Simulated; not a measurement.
# C₂H₇BSi: one molecule under many settings

How do the results and run time of C₂H₇BSi respond when the settings are drawn wide?

Program: an electronic-structure code, Gaussian basis. Level of theory: the settings change from run to run. These are calculated values, not measurements.

## 1. The geometry

The structure was relaxed beforehand with PBE0-D4 in a triple-zeta def2 set.

11 atoms, charge 0, spin multiplicity 1.

Atoms are counted from 1 here; the program's logs count them from 0.

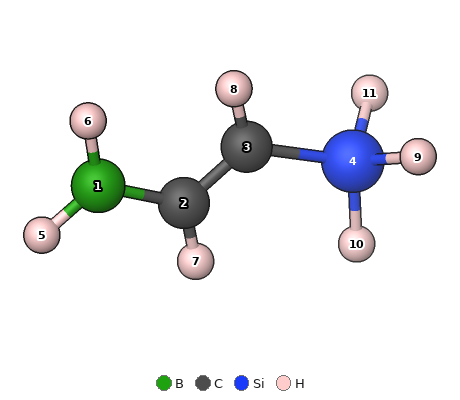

The geometry (boron green, carbon dark grey, silicon blue, hydrogen pink); atoms are numbered from 1 in the order of the file.

## 2. B2PLYP/def2-mTZVP

Set apart from the defaults: charge -1, multiplicity 2.

in.yaml reads:

```yaml
crystal:
  periodic: [false, false, false]
  atoms:
    - {symbol: B, position_ang: [-0.174897, 2.274544, -0.306292]}
    - {symbol: C, position_ang: [0.149185, 0.892765, 0.288295]}
    - {symbol: C, position_ang: [-0.178906, -0.241395, -0.359244]}
    - {symbol: Si, position_ang: [0.163306, -1.967090, 0.271399]}
    - {symbol: H, position_ang: [0.106676, 3.288928, 0.262535]}
    - {symbol: H, position_ang: [-0.725610, 2.328066, -1.369121]}
    - {symbol: H, position_ang: [0.652102, 0.801235, 1.251582]}
    - {symbol: H, position_ang: [-0.681725, -0.133986, -1.321832]}
    - {symbol: H, position_ang: [1.015478, -2.702631, -0.701075]}
    - {symbol: H, position_ang: [0.853830, -1.882903, 1.583443]}
    - {symbol: H, position_ang: [-1.114138, -2.714633, 0.420810]}
basis:
  gaussian: {orbitals: def2-mTZVP}
total_charge: -1
magnetization: {spin_polarized: true, initial_magnetization: 1}
hamiltonian: {xc: {name: B2PLYP}}
output: {forces: true}
```

Launch:

```sh
$ dft run in.yaml --threads 2 --pin off --events-out ev --progress --plain --max-ram 4352MiB
```

The program printed (excerpt; [...] marks lines left out):

```text
Functional definition: B2PLYP
  name "B2PLYP"
  cite "Grimme, J. Chem. Phys. 124, 034108 (2006) doi:10.1063/1.2148954"
  cite "Becke, Phys. Rev. A 38, 3098 (1988) doi:10.1103/PhysRevA.38.3098"
  cite "Lee, Yang & Parr, Phys. Rev. B 37, 785 (1988) doi:10.1103/PhysRevB.37.785"
[...]
963 factors; integrals over basis functions are off by at most 9.5e-4 eV
[...]
mean field -10730.40195696 eV, -394.3349985906 hartree, gradient 4.8e-6 eV, S^2 0.772057; 0 other end points of the search recorded, 0 dependent functions left out
8 core orbitals not correlated: weight in the atoms' cores, before any rotation towards them, 1.000 or more for the frozen orbitals, at most 0.000 for the correlated occupied ones
reference -10730.40214583 eV, -394.3350055316 hartree; 12, 11 occupied and 80, 81 virtual orbitals, 963 factors
second order -14.63170630 eV of doubles, -0.00000000 eV of singles
[...]
Total energy: -10734.35270654 eV, -394.4801859596 hartree
Atom 0 at    -0.174897     2.274544    -0.306292 Å, force     0.374786    -0.618332     0.701679 eV/Å
Atom 1 at     0.149185     0.892765     0.288295 Å, force    -0.013068     2.637318     0.031407 eV/Å
Atom 2 at    -0.178906    -0.241395    -0.359244 Å, force    -0.152329    -2.718974    -0.350264 eV/Å
Atom 3 at     0.163306    -1.967090     0.271399 Å, force    -0.413839     1.713196    -0.768372 eV/Å
Atom 4 at     0.106676     3.288928     0.262535 Å, force     0.048949     0.253723     0.094550 eV/Å
Atom 5 at    -0.725610     2.328066    -1.369121 Å, force    -0.100863     0.075796    -0.187828 eV/Å
Atom 6 at     0.652102     0.801235     1.251582 Å, force     0.048325     0.031016     0.096009 eV/Å
Atom 7 at    -0.681725    -0.133986    -1.321832 Å, force     0.018628    -0.113046     0.034717 eV/Å
Atom 8 at     1.015478    -2.702631    -0.701075 Å, force     0.081281    -0.509120     0.117988 eV/Å
Atom 9 at     0.853830    -1.882903     1.583443 Å, force     0.051815    -0.240662     0.097315 eV/Å
Atom 10 at    -1.114138    -2.714633     0.420810 Å, force     0.056316    -0.510915     0.132800 eV/Å
Dipole moment:     0.131958    -1.363237     0.230945 e Å
```

Wall time 10 s (2 threads of Arm Neoverse V1, shared host); peak memory 0.33 GiB.

Largest force 2.746 eV/Å, ⟨S²⟩ 0.772.

## 3. r2SCAN50/x2c-TZVPPall

Set apart from the defaults: charge -1, multiplicity 2, atoms shaken by 0.15 Å, a point charge of 0.50 e beside it, high accuracy.

in.yaml reads:

```yaml
crystal:
  periodic: [false, false, false]
  atoms:
    - {symbol: B, position_ang: [0.092229, 2.262617, -0.445660]}
    - {symbol: C, position_ang: [0.255242, 1.025612, 0.246206]}
    - {symbol: C, position_ang: [-0.323574, -0.435292, -0.235310]}
    - {symbol: Si, position_ang: [0.168939, -1.745970, 0.332891]}
    - {symbol: H, position_ang: [-0.027173, 3.188954, 0.346939]}
    - {symbol: H, position_ang: [-0.606083, 2.380380, -1.037038]}
    - {symbol: H, position_ang: [0.569424, 0.772226, 1.288312]}
    - {symbol: H, position_ang: [-0.589809, -0.148731, -1.446091]}
    - {symbol: H, position_ang: [0.797902, -2.740766, -0.596680]}
    - {symbol: H, position_ang: [1.156348, -1.984095, 1.436801]}
    - {symbol: H, position_ang: [-1.027012, -2.499950, 0.204786]}
basis:
  gaussian: {orbitals: x2c-TZVPPall, point_charges: [{charge: 0.50, position_ang: [3.996, -0.306, -0.284]}]}
total_charge: -1
magnetization: {spin_polarized: true, initial_magnetization: 1}
hamiltonian: {xc: {name: r2SCAN50}}
accuracy: high
output: {forces: true}
```

Same command.

The program printed (excerpt; [...] marks lines left out):

```text
Functional definition: r2SCAN50
  name "r2SCAN50"
  cite "Bursch, Neugebauer, Ehlert & Grimme, J. Chem. Phys. 156, 134105 (2022) doi:10.1063/5.0086040"
  cite "Furness, Kaplan, Ning, Perdew & Sun, J. Phys. Chem. Lett. 11, 8208 (2020) doi:10.1021/acs.jpclett.0c02405"
  cite "Furness, Kaplan, Ning, Perdew & Sun, J. Phys. Chem. Lett. 11, 9248 (2020) doi:10.1021/acs.jpclett.0c03077"
  parent r2scan
[...]
4160 factors; integrals over basis functions are off by at most 3.7e-8 eV
[...]
mean field -10752.40991658 eV, -395.1437761892 hartree, gradient 6.2e-8 eV, S^2 0.800282; 0 other end points of the search recorded, 0 dependent functions left out
[...]
reference -10752.40991878 eV, -395.1437762699 hartree; 20, 19 occupied and 213, 214 virtual orbitals, 4160 factors
Total energy: -10752.40991878 eV, -395.1437762699 hartree
Relativity: scalar
[...]
Atom 1 at     0.255242     1.025612     0.246206 Å, force    -1.005927    -7.116550     0.765502 eV/Å
Atom 2 at    -0.323574    -0.435292    -0.235310 Å, force    -1.520882    18.460333    -8.050824 eV/Å
Atom 3 at     0.168939    -1.745970     0.332891 Å, force     4.106925   -11.920769     3.173224 eV/Å
Atom 4 at    -0.027173     3.188954     0.346939 Å, force     1.251253     0.349072    -0.216365 eV/Å
Atom 5 at    -0.606083     2.380380    -1.037038 Å, force    -9.115852     1.197268    -9.954735 eV/Å
Atom 6 at     0.569424     0.772226     1.288312 Å, force     0.214377     1.225174    -0.843582 eV/Å
Atom 7 at    -0.589809    -0.148731    -1.446091 Å, force     0.344154    -1.641765     3.891556 eV/Å
Atom 8 at     0.797902    -2.740766    -0.596680 Å, force     0.799802     0.167796    -0.469345 eV/Å
Atom 9 at     1.156348    -1.984095     1.436801 Å, force    -0.637544     0.545015     0.406324 eV/Å
Atom 10 at    -1.027012    -2.499950     0.204786 Å, force    -1.356285    -1.627166     1.297206 eV/Å
Dipole moment:    -0.214608    -0.782284     0.186197 e Å
```

Run time: 71 s. Hardware: 2 threads of Arm Neoverse V1, shared host; peak memory 1.9 GiB.

Largest force 20.197 eV/Å, ⟨S²⟩ 0.800.

## 4. B97/aug-cc-pVDZ

Options: charge -1, multiplicity 2, the search for lower states set to full.

in.yaml reads:

```yaml
crystal:
  periodic: [false, false, false]
  atoms:
    - {symbol: B, position_ang: [-0.174897, 2.274544, -0.306292]}
    - {symbol: C, position_ang: [0.149185, 0.892765, 0.288295]}
    - {symbol: C, position_ang: [-0.178906, -0.241395, -0.359244]}
    - {symbol: Si, position_ang: [0.163306, -1.967090, 0.271399]}
    - {symbol: H, position_ang: [0.106676, 3.288928, 0.262535]}
    - {symbol: H, position_ang: [-0.725610, 2.328066, -1.369121]}
    - {symbol: H, position_ang: [0.652102, 0.801235, 1.251582]}
    - {symbol: H, position_ang: [-0.681725, -0.133986, -1.321832]}
    - {symbol: H, position_ang: [1.015478, -2.702631, -0.701075]}
    - {symbol: H, position_ang: [0.853830, -1.882903, 1.583443]}
    - {symbol: H, position_ang: [-1.114138, -2.714633, 0.420810]}
basis:
  gaussian: {orbitals: aug-cc-pVDZ}
total_charge: -1
magnetization: {spin_polarized: true, initial_magnetization: 1}
hamiltonian: {xc: {name: B97}}
scf: {lower_state_search: full}
```

Same command.

The program printed (excerpt; [...] marks lines left out):

```text
Functional definition: B97
  name "B97"
  cite "Becke, J. Chem. Phys. 107, 8554 (1997) doi:10.1063/1.475007"
[...]
      + integral(e_c_pw_opposite_spin*poly(b97_u_opposite, cos0, cos1, cos2))
1450 factors; their error is unknown
[...]
mean field -10739.48339268 eV, -394.6687351977 hartree, gradient 2.7e-5 eV, S^2 0.756630; 11 other end points of the search recorded, 0 dependent functions left out
reference -10739.48347826 eV, -394.6687383427 hartree; 20, 19 occupied and 139, 140 virtual orbitals, 1450 factors
Total energy: -10739.48347826 eV, -394.6687383427 hartree
```

It took 50 s on 2 threads of Arm Neoverse V1, shared host; peak memory 0.74 GiB.

⟨S²⟩ 0.757.

## 5. CCSD/cc-pVTZ-DK

in.yaml, as its differences from that of step 4:

```diff
@@ -15,6 +15,4 @@
 basis:
-  gaussian: {orbitals: aug-cc-pVDZ}
-total_charge: -1
-magnetization: {spin_polarized: true, initial_magnetization: 1}
-hamiltonian: {xc: {name: B97}}
-scf: {lower_state_search: full}
+  gaussian: {orbitals: cc-pVTZ-DK}
+hamiltonian: {xc: {name: HF}}
+correlation: {method: ccsd}
```

The command is unchanged.

The program printed (excerpt; [...] marks lines left out):

```text
Functional definition: HF
  name "HF"
  cite "Fock, Z. Phys. 61, 126 (1930) doi:10.1007/BF01340294"
  parent pbe
[...]
1255 factors; integrals over basis functions are off by at most 8.5e-4 eV
[...]
mean field -10723.27440177 eV, -394.0730657687 hartree, gradient 2.1e-6 eV, S^2 0.000000; 0 other end points of the search recorded, 0 dependent functions left out; unrestricted orbitals would lower it
8 core orbitals not correlated: weight in the atoms' cores, before any rotation towards them, 1.000 or more for the frozen orbitals, at most 0.000 for the correlated occupied ones
reference -10723.27440177 eV, -394.0730657687 hartree; 11, 11 occupied and 203, 203 virtual orbitals, 1255 factors
second order -14.94271910 eV of doubles, -0.00000000 eV of singles
cycle   1  -15.80274031 eV  change   -8.6e-1 eV  update   9.1e-2
[...]
cycle   9  -16.36986505 eV  change   -3.4e-6 eV  update   1.4e-5
Total energy: -10739.64426682 eV, -394.6746472133 hartree
Relativity: scalar
```

It took 36 s on 2 threads of Arm Neoverse V1, shared host; peak memory 3.4 GiB.

T1 0.012.

## 6. wB97X/aug-cc-pVTZ

Set apart from the defaults: atoms shaken by 0.03 Å, finite nuclei.

in.yaml reads:

```yaml
crystal:
  periodic: [false, false, false]
  atoms:
    - {symbol: B, position_ang: [-0.161227, 2.266226, -0.291630]}
    - {symbol: C, position_ang: [0.106353, 0.886256, 0.308953]}
    - {symbol: C, position_ang: [-0.191773, -0.282228, -0.358060]}
    - {symbol: Si, position_ang: [0.128387, -1.993343, 0.266241]}
    - {symbol: H, position_ang: [0.123563, 3.213464, 0.268310]}
    - {symbol: H, position_ang: [-0.720721, 2.325025, -1.370922]}
    - {symbol: H, position_ang: [0.675879, 0.791816, 1.246063]}
    - {symbol: H, position_ang: [-0.701158, -0.140262, -1.336621]}
    - {symbol: H, position_ang: [1.029111, -2.732107, -0.726582]}
    - {symbol: H, position_ang: [0.910631, -1.915812, 1.565312]}
    - {symbol: H, position_ang: [-1.129437, -2.714546, 0.441216]}
basis:
  gaussian: {orbitals: aug-cc-pVTZ, nuclear_model: gaussian}
hamiltonian: {xc: {name: wB97X}}
output: {forces: true}
```

The command is unchanged.

The program printed (excerpt; [...] marks lines left out):

```text
Functional definition: wB97X
  name "wB97X"
  cite "Chai & Head-Gordon, J. Chem. Phys. 128, 084106 (2008) doi:10.1063/1.2834918"
  cite "Becke, J. Chem. Phys. 107, 8554 (1997) doi:10.1063/1.475007"
[...]
  # The coefficients of nought are those of the uniform gas.
[...]
      + exact_x_lr(omega)
[...]
      + integral(e_c_pw_opposite_spin*poly(b97_u_opposite, 1, cos1, cos2, cos3, cos4))
1414 factors; their error is unknown
607 factors; integrals over basis functions are off by at most 3.4e-5 eV
[...]
mean field -10740.83291639 eV, -394.7183292794 hartree, gradient 3.8e-5 eV, S^2 0.000000; 0 other end points of the search recorded, 0 dependent functions left out
[...]
reference -10740.83285824 eV, -394.7183271424 hartree; 19, 19 occupied and 330, 330 virtual orbitals, 1414 factors
Total energy: -10740.83285824 eV, -394.7183271424 hartree
[...]
Atom 1 at     0.106353     0.886256     0.308953 Å, force     0.454007    -2.007006    -0.437639 eV/Å
Atom 2 at    -0.191773    -0.282228    -0.358060 Å, force    -0.277421     2.231198     0.037792 eV/Å
Atom 3 at     0.128387    -1.993343     0.266241 Å, force     1.498146    -0.417530     0.087008 eV/Å
Atom 4 at     0.123563     3.213464     0.268310 Å, force     0.429411     1.369815     0.680802 eV/Å
Atom 5 at    -0.720721     2.325025    -1.370922 Å, force     0.235705     0.033491     0.372571 eV/Å
Atom 6 at     0.675879     0.791816     1.246063 Å, force    -0.408347    -0.012288    -0.190023 eV/Å
Atom 7 at    -0.701158    -0.140262    -1.336621 Å, force     0.291450    -0.204376     0.639417 eV/Å
Atom 8 at     1.029111    -2.732107    -0.726582 Å, force    -0.553873     0.284616     0.404675 eV/Å
Atom 9 at     0.910631    -1.915812     1.565312 Å, force    -0.425436    -0.011790    -0.416188 eV/Å
Atom 10 at    -1.129437    -2.714546     0.441216 Å, force    -0.350279    -0.249069     0.050637 eV/Å
Dipole moment:    -0.020603    -0.136235     0.011704 e Å
```

It took 27 s on 2 threads of Arm Neoverse V1, shared host; peak memory 1.2 GiB.

Largest force 2.249 eV/Å, dipole 0.66 D.

(Continued in part 2 of 2.)
